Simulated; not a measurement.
## P_Si (−1) in a 108-atom cell of SiC (P6_3mc)

Wanted: the geometry of P_Si at charge −1 in SiC (P6_3mc), and the states that it brings. We take a cell of 108 host atoms with 1 Si taken out and 1 P put in.

Program: an electronic-structure code. Level of theory: plane-wave PAW DFT, r2SCAN; relaxation and single points of a defect supercell at fixed charge in a uniform background. Results are calculated unless marked as measured.

### 1. Starting point

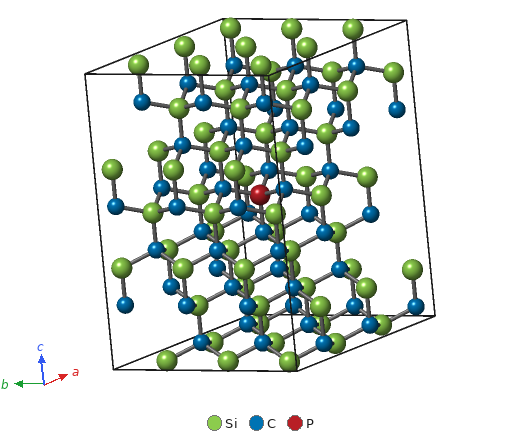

The starting structure, seen from a free direction (silicon green, carbon blue, phosphorus red). Some periodic images of atoms are drawn too.

The cell holds 108 atoms: 53 Si, 54 C and 1 P. Cell: a = 9.236 Å, b = 9.236 Å, c = 15.108 Å, α = 90.0°, β = 90.0°, γ = 120.0°. It derives from SiC (space group P6_3mc). Nearest the centre at fractional (0.667, 0.667, 0.500): P101 at 0.00 Å, C71 at 1.89 Å, C107 at 1.89 Å, C59 at 1.89 Å, C104 at 1.89 Å, Si77 at 3.08 Å, Si53 at 3.08 Å, Si5 at 3.08 Å. The cell carries charge −1.

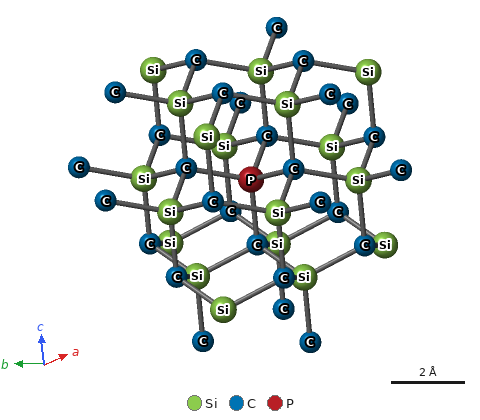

The atoms within 5 Å of the centre.

Screening for the image-charge correction: ε∞ = (7.09, 7.09, 7.35), ε0 = (10.43, 10.43, 10.95), computed on the host (DFPT, PBEsol, on the r2SCAN cell), and a cell off the functional's own equilibrium shifts the ionic part.

The cell's shortest repeat is 9.2 Å.

Spin is on, and the cell's moment is fixed at 2 μB.

### 2. Relaxing the atoms, r2SCAN

Random displacements of about 0.05 Å break the site symmetry at the start, so that the relaxation can reach a distorted minimum if there is one. Forces are taken at one point at (¼, ¼, ¼). The cell holds 1 electron more than the neutral one, with a uniform background that keeps it neutral on the whole. The moment is locked at 2 μB to get this spin state; other moments, where tried, are runs of their own.

qm1_M2.relax/input.yaml reads:

```yaml
crystal:
  lattice:
    - [3.07866498, 0.0, 0.0]
    - [-1.53933249, 2.66620208, 0.0]
    - [0.0, 0.0, 15.1078644]
  atoms:
    - { symbol: Si, position: [0.33333333, 0.66666667, 0.8329854] }
    - { symbol: Si, position: [0.66666667, 0.33333333, 0.3329854] }
    - { symbol: Si, position: [0.66666667, 0.33333333, 0.66650102] }
    - { symbol: Si, position: [0.33333333, 0.66666667, 0.16650102] }
    - { symbol: Si, position: [0.0, 0.0, 0.49972248] }
    - { symbol: Si, position: [0.0, 0.0, 0.99972248] }
    - { symbol: C, position: [0.0, 0.0, 0.87436694] }
    - { symbol: C, position: [0.0, 0.0, 0.37436694] }
    - { symbol: C, position: [0.33333333, 0.66666667, 0.70799668] }
    - { symbol: C, position: [0.66666667, 0.33333333, 0.20799668] }
    - { symbol: C, position: [0.66666667, 0.33333333, 0.54152848] }
    - { symbol: C, position: [0.33333333, 0.66666667, 0.04152848] }
  supercell: [3, 3, 1]
  defects: [{ substitution: { at: 100, symbol: P } }]
total_charge: -1
basis:
  ecutwfc: 500
  xc_grid: 2
hamiltonian:
  xc: r2scan
  pseudopotentials: { kind: paw, paw: { folder: soft_1 } }
kpoints:
  mp_grid: { grid: [1, 1, 1], shift: [0.25, 0.25, 0.25] }
magnetization:
  spin_polarized: true
  initial_magnetization: 2
  spin_locking: { lock_magnetization: hard }
scf:
  occupations: { method: fixed }
  max_iter: 60
output:
  forces: true
  charged_corrections:
    epsilon: [7.09, 7.09, 7.35]
    static_epsilon: [10.43, 10.43, 10.95]
relax:
  f_tol: 0.02
  max_steps: 80
  random_displacement: { amplitude: 0.05, seed: 7290 }
checkpoint:
  write: "../qm1_M2.relax.run"
  compress: false
  write_wavefunctions: true
  write_every: 100000
```

On the command line:

```console
> dft run input.yaml --threads 4 --pin off --max-ram 15073MiB --backend cpu --events-out ev --progress --plain --runs-dir out
```

Numbers of over 12 decimals in the logs are rounded to 6 here.

Output:

```text
[... repeated set-up lines and file paths are left out, and long positions are rounded to six places ...]
Warning: This run holds its total moment fixed (magnetization.spin_locking.lock_magnetization: hard) and mixes its density by anderson or broyden (scf.mixing.algorithm, typed or taken by auto). [...]
Engine: dft, aarch64-unknown-linux-gnu
Pseudopotentials: kind: paw
Pseudopotential: Si, paw, valence charge 4, recommended cutoff 500 eV (meta_gga), soft_1/Si.paw
Pseudopotential: C, paw, valence charge 4, recommended cutoff 500 eV (meta_gga), soft_1/C.paw
Pseudopotential: P, paw, valence charge 5, recommended cutoff 500 eV (meta_gga), soft_1/P.paw
Functional definition: r2SCAN
  parameter k0 = 0.174
  parameter k1 = 0.065
  parameter a1 = 4.9479
  exchange = r2scan_x(k0 = k0, k1 = k1, a1 = a1)
  correlation = r2scan_c
Crystal: 108 atoms, lattice volume = 1116.095 Å³
Basis set: ecut = 500 eV, 28399 PW (Γ), exchange–correlation on 144×144×240 points (8 copies of the dense FFT grid, shifted against one another)
Bands: 326, of which v1, the nominal top of the filled ones, is band 217 counted from 1 (216 counted from 0)
Symmetry: 1 space group operations
k-points: 1
Non-local potential: Si, projectors of the file, l = 0: 2, l = 1: 2, l = 2: 1
Non-local potential: C, projectors of the file, l = 0: 2, l = 1: 2, l = 2: 1
Non-local potential: P, projectors of the file, l = 0: 2, l = 1: 2, l = 2: 1
PAW form: soft (Blöchl's): semilocal exchange-correlation on the pseudo side does not see the compensation charge
PAW frozen core: Si, regenerated for the run's functional (the file was generated under x = pbe(κ = 0.804, μ = 0.219515), c = pbe(β = 0.066725))
PAW frozen core: C, regenerated for the run's functional (the file was generated under x = pbe(κ = 0.804, μ = 0.219515), c = pbe(β = 0.066725))
PAW frozen core: P, regenerated for the run's functional (the file was generated under x = pbe(κ = 0.804, μ = 0.219515), c = pbe(β = 0.066725))
PAW one-centre angular grid: Si, 302 points (default); XC on 160 Gauss nodes
PAW one-centre angular grid: C, 302 points (default); XC on 219 of its mesh's 2255 points in the sphere
PAW one-centre angular grid: P, 302 points (default); XC on 160 Gauss nodes
Initial density: superposition of atomic densities (chi_scale 0.1, normalization cell)
Starting moments: Σ|m| = 2 μB on 108 of 108 sites
Initial wavefunctions: pseudopotential atomic-orbital guess
Functional: x = r2scan, c = r2scan; τ floored in thin density (d = 2e-4 eV/Å³)
SCF iter   1: F=—  HF=-48309.209892 eV  |F-HF|=—  |Δ(HF+E_count)|=         —  Δρ=7.17e-2 (↑7.06e-2 ↓7.17e-2)  dr2=2.82e2  dr2_τ=7.38e0  dr2_m=8.93e-3  M=2.000 μB ∫|m|=2.000 μB  β_m=1.20  ethr=3.10e-3  ⟨swp⟩=5.0  Hψ=2228  notcnv=0  defer=210
preconditioner: auto → Resta (q_TF=auto, 2.331 Å⁻¹)  ε∞=3.8  [insulator: Δε(μ)=0.217 eV  Ē_g=13.749 eV  n_scr=244 (ndim 8)  ℏωp=23.2 eV  f_vac=0.000  ε∞_Penn≈3.8]
spin=Collinear: Resta preconditioning applied to the charge; magnetization (m = ρ↑ − ρ↓) channel mixes plain (no charge-response kernel on spin).
SCF iter   2: F=—  HF=-48254.022398 eV  |F-HF|=—  |Δ(HF+E_count)|=    5.52e1  Δρ=4.14e-2 (↑4.13e-2 ↓4.14e-2)  dr2=9.13e1  dr2_τ=3.79e-1  dr2_m=2.68e-3  M=2.000 μB ∫|m|=2.078 μB  β_m=1.20  ethr=3.10e-3  ⟨swp⟩=3.0  Hψ=1114  notcnv=0  defer=213  κ⁻¹=1.0e0(r=1)
SCF iter   3: F=—  HF=-48236.989187 eV  |F-HF|=—  |Δ(HF+E_count)|=    1.70e1  Δρ=1.58e-2 (↑1.58e-2 ↓1.57e-2)  dr2=7.81e0  dr2_τ=3.46e-2  dr2_m=2.03e-3  M=2.000 μB ∫|m|=2.134 μB  β_m=1.20  ethr=3.10e-3  ⟨swp⟩=3.0  Hψ=1112  notcnv=0  defer=212  κ⁻¹=6.3e-2(r=2)
SCF iter   4: F=—  HF=-48237.698719 eV  |F-HF|=—  |Δ(HF+E_count)|=   7.10e-1  Δρ=1.04e-2 (↑1.04e-2 ↓1.04e-2)  dr2=2.74e0  dr2_τ=1.46e-2  dr2_m=2.66e-4  M=2.000 μB ∫|m|=2.119 μB  β_m=1.20  ethr=1.80e-3  ⟨swp⟩=3.0  Hψ=924  notcnv=0  defer=214  κ⁻¹=4.3e-3(r=3)
SCF iter   5: F=—  HF=-48238.139655 eV  |F-HF|=—  |Δ(HF+E_count)|=   4.41e-1  Δρ=1.91e-3 (↑1.91e-3 ↓1.90e-3)  dr2=1.57e-1  dr2_τ=9.61e-4  dr2_m=6.08e-4  M=2.000 μB ∫|m|=2.107 μB  β_m=1.20  ethr=6.31e-4  ⟨swp⟩=3.5  Hψ=882  notcnv=0  defer=214  κ⁻¹=4.4e-4(r=4)
SCF iter   6: F=—  HF=-48238.162737 eV  |F-HF|=—  |Δ(HF+E_count)|=   2.31e-2  Δρ=7.31e-4 (↑7.31e-4 ↓7.13e-4)  dr2=2.42e-2  dr2_τ=1.36e-4  dr2_m=2.92e-4  M=2.000 μB ∫|m|=2.101 μB  β_m=1.20  ethr=3.63e-5  ⟨swp⟩=3.0  Hψ=777  notcnv=0  defer=214  κ⁻¹=1.2e-4(r=5)
SCF iter   7: F=—  HF=-48238.166392 eV  |F-HF|=—  |Δ(HF+E_count)|=   3.66e-3  Δρ=5.53e-4 (↑5.47e-4 ↓5.53e-4)  dr2=7.51e-3  dr2_τ=8.58e-5  dr2_m=7.62e-5  M=2.000 μB ∫|m|=2.100 μB  β_m=1.20  ethr=5.57e-6  ⟨swp⟩=3.5  Hψ=831  notcnv=0  defer=214  κ⁻¹=3.1e-5(r=6)
SCF iter   8: F=—  HF=-48238.167512 eV  |F-HF|=—  |Δ(HF+E_count)|=   1.12e-3  Δρ=2.81e-4 (↑2.78e-4 ↓2.81e-4)  dr2=2.28e-3  dr2_τ=1.29e-5  dr2_m=2.78e-5  M=2.000 μB ∫|m|=2.099 μB  β_m=1.20  ethr=1.73e-6  ⟨swp⟩=3.0  Hψ=1092  notcnv=0  defer=214  κ⁻¹=6.2e-6(r=7)
SCF iter   9: F=—  HF=-48238.168385 eV  |F-HF|=—  |Δ(HF+E_count)|=   8.72e-4  Δρ=9.83e-5 (↑9.83e-5 ↓8.65e-5)  dr2=7.67e-4  dr2_τ=3.94e-6  dr2_m=5.04e-6  M=2.000 μB ∫|m|=2.099 μB  β_m=1.20  ethr=5.25e-7  ⟨swp⟩=2.0  Hψ=879  notcnv=0  defer=214  κ⁻¹=1.6e-6(r=8)
SCF iter  10: F=—  HF=-48238.168425 eV  |F-HF|=—  |Δ(HF+E_count)|=   3.99e-5  Δρ=3.17e-5 (↑3.17e-5 ↓2.82e-5)  dr2=1.22e-4  dr2_τ=2.12e-7  dr2_m=1.33e-6  M=2.000 μB ∫|m|=2.099 μB  β_m=1.20  ethr=1.77e-7  ⟨swp⟩=2.0  Hψ=811  notcnv=0  defer=214  κ⁻¹=4.1e-7(r=8)
SCF iter  11: F=—  HF=-48238.168418 eV  |F-HF|=—  |Δ(HF+E_count)|=   6.34e-6  Δρ=1.47e-5 (↑1.46e-5 ↓1.47e-5)  dr2=1.18e-5  dr2_τ=5.18e-8  dr2_m=1.46e-7  M=2.000 μB ∫|m|=2.099 μB  β_m=1.20  ethr=2.82e-8  ⟨swp⟩=2.0  Hψ=769  notcnv=0  defer=214  κ⁻¹=1.7e-6(r=8)
SCF iter  12: F=-48238.168414 eV  HF=-48238.168416 eV  |F-HF|=2.02e-6  |Δ(HF+E_count)|=   2.42e-6  Δρ=8.32e-6 (↑8.32e-6 ↓8.16e-6)  dr2=3.42e-6  dr2_τ=1.46e-8  dr2_m=3.85e-8  M=2.000 μB ∫|m|=2.099 μB  ethr=2.30e-9  ⟨swp⟩=4.5  Hψ=1532  notcnv=0
SCF 1 converged in 12 iterations: F = -48238.168414 eV  dr2 = 3.42e-6
  greatest PAW one-centre occupation: 0.746 electrons in one spin orbital (limit 2), on the P atom at site 100 (counted from 0), in its partial waves of l = 0
relax step   1: F+E_penalty+E_count = -48238.16841395 eV  Δ(F+E_penalty+E_count) = +0.000e0 eV  max|allowed force component| = 2.096e0 eV/Å  Δτ_max = 0.0000 Å  (12 SCF iters, dr2 threshold 1.00e-5 eV, accepted)
[... the SCF cycles and remarks between the steps are left out from here to the last step ...]
[...]
SCF iter   5: F=—  HF=-48241.850269 eV  |F-HF|=—  |Δ(HF+E_count)|=   4.80e-4  Δρ=1.84e-5 (↑1.82e-5 ↓1.84e-5)  dr2=1.09e-5  dr2_τ=4.63e-8  dr2_m=1.26e-8  M=2.000 μB ∫|m|=2.085 μB  β_m=1.20  ethr=1.80e-8  ⟨swp⟩=2.5  Hψ=771  notcnv=0  defer=212  κ⁻¹=1.9e-3(r=4)
SCF iter   6: F=—  HF=-48241.850272 eV  |F-HF|=—  |Δ(HF+E_count)|=   2.76e-6  Δρ=8.95e-6 (↑8.95e-6 ↓8.94e-6)  dr2=3.22e-6  dr2_τ=1.12e-8  dr2_m=7.16e-9  M=2.000 μB ∫|m|=2.085 μB  β_m=1.20  ethr=2.51e-9  ⟨swp⟩=2.5  Hψ=825  notcnv=0  defer=212  κ⁻¹=1.6e-4(r=5)
SCF iter   7: F=—  HF=-48241.850273 eV  |F-HF|=—  |Δ(HF+E_count)|=   6.03e-7  Δρ=5.02e-6 (↑5.02e-6 ↓4.91e-6)  dr2=1.05e-6  dr2_τ=5.03e-9  dr2_m=9.25e-9  M=2.000 μB ∫|m|=2.085 μB  β_m=1.20  ethr=7.42e-10  ⟨swp⟩=2.0  Hψ=575  notcnv=0  defer=212  κ⁻¹=1.3e-4(r=6)
SCF iter   8: F=—  HF=-48241.850273 eV  |F-HF|=—  |Δ(HF+E_count)|=   2.91e-7  Δρ=1.55e-6 (↑1.55e-6 ↓1.48e-6)  dr2=2.36e-7  dr2_τ=4.42e-10  dr2_m=1.37e-9  M=2.000 μB ∫|m|=2.085 μB  β_m=1.20  ethr=2.41e-10  ⟨swp⟩=2.0  Hψ=821  notcnv=0  defer=212  κ⁻¹=1.3e-5(r=7)
SCF iter   9: F=—  HF=-48241.850273 eV  |F-HF|=—  |Δ(HF+E_count)|=   2.08e-8  Δρ=8.74e-7 (↑8.74e-7 ↓8.18e-7)  dr2=9.59e-8  dr2_τ=1.46e-10  dr2_m=9.26e-10  M=2.000 μB ∫|m|=2.085 μB  β_m=1.20  ethr=2.30e-11  ⟨swp⟩=4.0  Hψ=1591  notcnv=0  κ⁻¹=5.3e-6(r=8)
SCF iter  10: F=-48241.850273 eV  HF=-48241.850273 eV  |F-HF|=1.74e-9  |Δ(HF+E_count)|=   5.55e-9  Δρ=3.78e-7 (↑3.78e-7 ↓3.66e-7)  dr2=6.42e-9  dr2_τ=2.28e-11  dr2_m=1.11e-10  M=2.000 μB ∫|m|=2.085 μB  ethr=2.21e-11  ⟨swp⟩=3.0  Hψ=1420  notcnv=0
SCF 5 converged in 10 iterations: F = -48241.850273 eV  dr2 = 6.42e-9
relax step   5: F+E_penalty+E_count = -48241.85027300 eV  Δ(F+E_penalty+E_count) = -4.153e-3 eV  max|allowed force component| = 1.253e-2 eV/Å  Δτ_max = 0.0060 Å  (10 SCF iters, accepted)
NSCF: frozen V_eff on 1 k-points
the band table was solved once a step of the walk had ended and its energy, with any forces and stress, was formed, with the checks that follow a solve (3479 applications of the Hamiltonian). They found nothing against the state; [...]
iter 1 solved again at ethr=1.44e-12 eV; its pass at ethr=3.10e-3 eV (dr2=6.27e-9 eV) is discarded
SCF iter   1: F=—  HF=-48241.850273 eV  |F-HF|=—  |Δ(HF+E_count)|=         —  Δρ=3.78e-7 (↑3.78e-7 ↓3.65e-7)  dr2=6.37e-9  dr2_τ=2.27e-11  dr2_m=1.10e-10  M=2.000 μB ∫|m|=2.085 μB  β_m=1.20  ethr=1.44e-12  ⟨swp⟩=2.0  Hψ=2244  notcnv=0
SCF iter   2: F=-48241.850273 eV  HF=-48241.850273 eV  |F-HF|=1.00e-9  |Δ(HF+E_count)|=  8.73e-11  Δρ=2.66e-7 (↑2.66e-7 ↓2.66e-7)  dr2=2.08e-9  dr2_τ=1.16e-11  dr2_m=9.76e-12  M=2.000 μB ∫|m|=2.085 μB  ethr=1.44e-12  ⟨swp⟩=2.0  Hψ=1083  notcnv=0
SCF 6 converged in 2 iterations: F = -48241.850273 eV  dr2 = 2.08e-9
NSCF: frozen V_eff on 1 k-points
the band table was solved once a step of the walk had ended and its energy, with any forces and stress, was formed, with the checks that follow a solve (2124 applications of the Hamiltonian). They found nothing against the state; [...]
SCF converged after 2 iterations
Stability not checked: this state was not tested for a lower state beside it, because the mixer in use, unlike msr1, does not test its closes by its own steps (another_mixer; see scf.mixing.algorithm and scf.lower_state_search)
Magnetization: 2.0000 μB (218.0000 up, 216.0000 down)
Absolute magnetization: 2.0902 μB (∫|ρ↑−ρ↓|, with the PAW one-centre terms)
Spin contamination: 0.0017 ħ² per cell (⟨S²⟩ above its minimum at these occupations)
Per-site moments (μB) at R_I (Å): [(0.00278655, 0.775970), (0.00228429, 0.775159), (0.00672331, 0.774938), [... 105 left out ...]
Free energy (F): -48241.850273 eV
Harris-Foulkes:  -48241.850273 eV  (|F-HF|=1.00e-9)
Internal energy: -48241.850273 eV  (E = F + TS)
E sigma→0 (E₀):  -48241.850273 eV
Fermi energy:    12.121258 (↑ 12.121258, ↓ 9.123505) eV
--- Per-component energies (eV) ---
  E_band       = 1372.833025
  E_kinetic    = 7251.543537
  E_local      = -5149.853011  (includes V_loc(G=0)·N_el)
  E_nonlocal   = 2388.997666
  E_hartree    = 1742.792613
  E_xc         = -5502.843098
  E_vxc        = -6391.373873  (∫ρ·V_xc dr)
  E_paw        = -33521.614933  (= ΣΔE_a)
  E_vpaw       = -510.304699  (= ΣTr[D̂ρ^β])
  E_aug_tail   = 0.000783  (compensation charges beyond the density's cutoff)
  E_vtau       = 298.237378  (kinetic-family band-sum trace: ∫τ·v_τ [+ j·A + Jᵃ·Aᵃ] dr)
  E_ewald      = -15445.394243
  E_core_change = -5.479586  (= ΣΔE_core)
  E_smearing   = -0.000000  (= −TS)
  E_closure    = 0.000000  (closes the sum)
  E_deformation_potential = -18.074093  (in the stress; not in F)
  Σ components = -48241.850273   (vs F -48241.850273, Δ=0.00e0)
--- Forces (eV/Å), atoms counted from 1 ---
  atom   1  Si    -0.00179497    -0.00178339    -0.00401961
  atom   2  Si    -0.00135520    -0.00089983    -0.00075798
  [... 2 atoms left out ...]
  atom   5  Si    -0.00112575     0.00045943    -0.00185238
  [... 47 atoms left out ...]
  atom  53  Si    -0.00168750     0.00197641    -0.00236185
  [... 5 atoms left out ...]
  atom  59  C     -0.00343163    -0.00141368     0.00193698
  [... 5 atoms left out ...]
  atom  65  Si     0.01054326     0.00214878    -0.00314648
  [... 5 atoms left out ...]
  atom  71  C     -0.01252863     0.00577007     0.00123950
  [... 5 atoms left out ...]
  atom  77  Si     0.00468962    -0.00691157    -0.00088525
  [... 11 atoms left out ...]
  atom  89  Si     0.00130275    -0.00041132    -0.00019359
  [... 11 atoms left out ...]
  atom 101  P      0.00996716    -0.00285749    -0.00952127
  [... 2 atoms left out ...]
  atom 104  C     -0.00293237     0.00150707     0.00596991
  [... 2 atoms left out ...]
  atom 107  C     -0.00268888     0.00379967     0.00089811
  [... 1 atom left out ...]
  max |Σ_I F_I| component: 6.16e-2 eV/Å
--- Charged-cell corrections in eV (Makov–Payne, q = -1.000 e, ε = [10.430, 10.430, 10.950]) ---
  F (periodic)     = -48241.850273  (uncorrected; the corrections below are reported, never added to it)
  E_corr1          = +0.166523  (monopole, q²α_M/2ε̄L, of the cell on which ε is isotropic)
  F Makov-Payne    = -48241.683750  (F + E_corr1; no measured alignment; for a localised charge, not one spread in a band: unchecked)
  no potential alignment in this run, which stands beside a crystal: run the host's input off dft write-host-input, and read the two finished runs by dft place-levels (neither reads a slab, a wire or a sheet, whose cell leaves a vacuum)
--- Band table (eV) ---
  k-point 0 ↑: bands = ["-7.0182", "-6.3164", "-6.1097", "-5.9596", [... 318 left out ...] "18.0860", "18.1110", "18.1537", "18.1838"]
  k-point 0 ↓: bands = ["-6.9601", "-6.2868", "-6.0765", "-5.9280", [... 318 left out ...] "18.1227", "18.1499", "18.1939", "18.2288"]
--- Relaxed structure (5 steps of the walk, 4 accepted, 0 SCFs on fresh bases) ---
  F+E_penalty+E_count = -48241.85027300 eV   max|allowed force component| = 1.253e-2 eV/Å
  atoms:
    - { symbol: Si, position: [0.112280, 0.220653, 0.832575] }
    - { symbol: Si, position: [0.220588, 0.112216, 0.332347] }
    [... 2 atoms left out ...]
    - { symbol: Si, position: [-0.001291, 0.002177, 0.499017] }
    [... 47 atoms left out ...]
    - { symbol: Si, position: [0.330371, 0.333871, 0.499023] }
    [... 5 atoms left out ...]
    - { symbol: C, position: [0.558142, 0.451092, 0.540235] }
    [... 5 atoms left out ...]
    - { symbol: Si, position: [0.330346, 0.665143, 0.499068] }
    [... 5 atoms left out ...]
    - { symbol: C, position: [0.557789, 0.774391, 0.540166] }
    [... 5 atoms left out ...]
    - { symbol: Si, position: [0.667320, 0.002110, 0.499052] }
    [... 11 atoms left out ...]
    - { symbol: Si, position: [0.667469, 0.333912, 0.499156] }
    [... 11 atoms left out ...]
    - { symbol: P, position: [0.665429, 0.667233, 0.499799] }
    [... 2 atoms left out ...]
    - { symbol: C, position: [0.664383, 0.668394, 0.378325] }
    [... 2 atoms left out ...]
    - { symbol: C, position: [0.881341, 0.774259, 0.540213] }
    [... 1 atom left out ...]
```

Elapsed: 6 min, on 4 threads of Arm Neoverse V2, shared host; peak memory 5.3 GiB.

Relaxation path:

| step | energy less that of the first step (eV) | largest force component (eV/Å) |
| --- | --- | --- |
| 1 | 0.0000 | 2.0958 |
| 2 | -2.6696 | 1.3222 |
| 3 | -3.6777 | 0.0890 |
| 4 | -3.6749 | 0.2036 |
| 5 | -3.6819 | 0.0125 |

Relaxation step 4 was tried and not accepted.

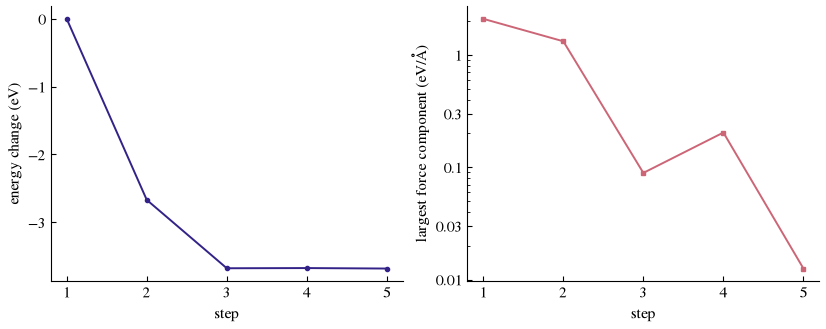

Energy and largest force along the relaxation.

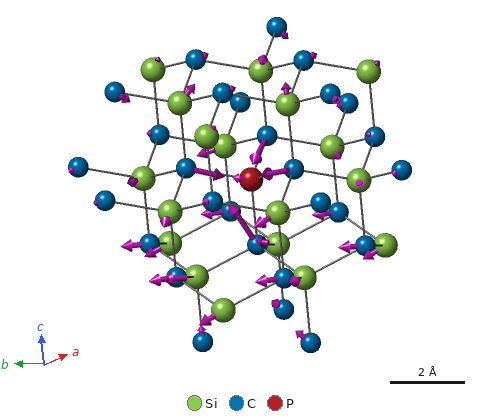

Displacements in the relaxation from the typed sites near the centre, exaggerated, the mean shift taken out; the longest in the cell stands for 0.07 Å.

The atoms that moved most (Å, from the sites as typed, ahead of the random displacement, the mean shift of all atoms taken out):

| atom | dx | dy | dz | length |
| --- | --- | --- | --- | --- |
| C104 | -0.028 | 0.016 | 0.063 | 0.070 |
| C107 | -0.052 | -0.026 | -0.017 | 0.061 |
| C59 | -0.005 | 0.055 | -0.017 | 0.058 |
| C71 | 0.038 | -0.025 | -0.018 | 0.049 |
| Si62 | -0.034 | 0.019 | 0.004 | 0.039 |
| C56 | -0.030 | 0.015 | 0.002 | 0.033 |
| C8 | -0.028 | 0.018 | 0.002 | 0.033 |
| C68 | -0.029 | 0.013 | 0.001 | 0.032 |

The largest force component ends at 0.0125 eV/Å, within the tolerance of 0.02 eV/Å. The energy fell by 3.68 eV, counted from the randomly displaced start.

Neighbours of P101 at the end:

| atom | distance (Å) |
| --- | --- |
| C71 | 1.823 |
| C107 | 1.832 |
| C59 | 1.834 |
| C104 | 1.835 |
| Si63 | 3.076 |
| Si77 | 3.084 |
| Si65 | 3.085 |
| Si5 | 3.086 |
| Si53 | 3.087 |
| Si29 | 3.088 |
| Si89 | 3.088 |
| Si50 | 3.090 |
| Si98 | 3.091 |
| Si51 | 3.093 |
| Si99 | 3.095 |
| Si62 | 3.098 |

(Continued in part 2 of 2.)

[Logs are printed without paths, hosts, clocks, repeated set-up lines and the standing remarks that a program may print on its own settings, such as how far it seeks lower states.]

[Hosts, paths, dates, database ids (printed as entryN), source tags and the programs' standing remarks are cut or masked in the printed files.]

[A defect's name tells the site on which it was built; relaxed atoms can leave that site.]

[For some hosts the program warned that the k-mesh of the response run may be too coarse for force constants and the static dielectric constant; such warnings are not shown here.]
